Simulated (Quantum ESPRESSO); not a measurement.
# Which axis? Three views of Zn

Zinc (Zn), hexagonal, space group P6₃/mmc (No. 194), a = 2.579 Å and c = 4.980 Å. This is the relaxed structure, by PBEsol in Quantum ESPRESSO.

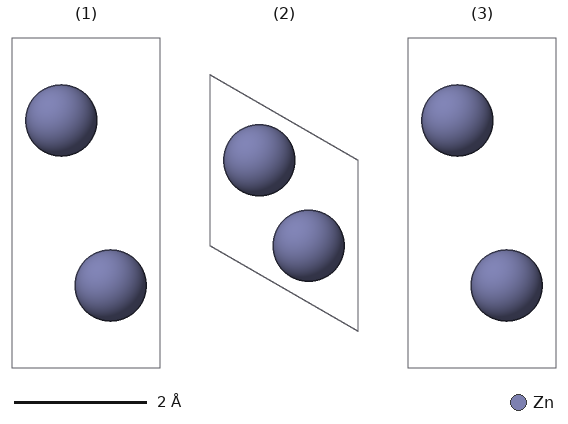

**Which panel looks down c?** Panel (2). Down c the outline of a hexagonal cell is a rhombus with angles of 60° and 120°, 2.58 Å on a side. The other two show rectangles of 2.23 by 4.98 Å, since a and b make an angle of 120° and so one of them is seen foreshortened.

Cost of the run (Quantum ESPRESSO's pw.x, cell relaxation, PBEsol, Zn, 2 atoms, k-mesh 15×15×8, cutoff 1142.9 eV): 6.8 min of wall time on 4 MPI ranks of Arm Neoverse N1, shared host.

[This study's Quantum ESPRESSO runs used version 7.5.]
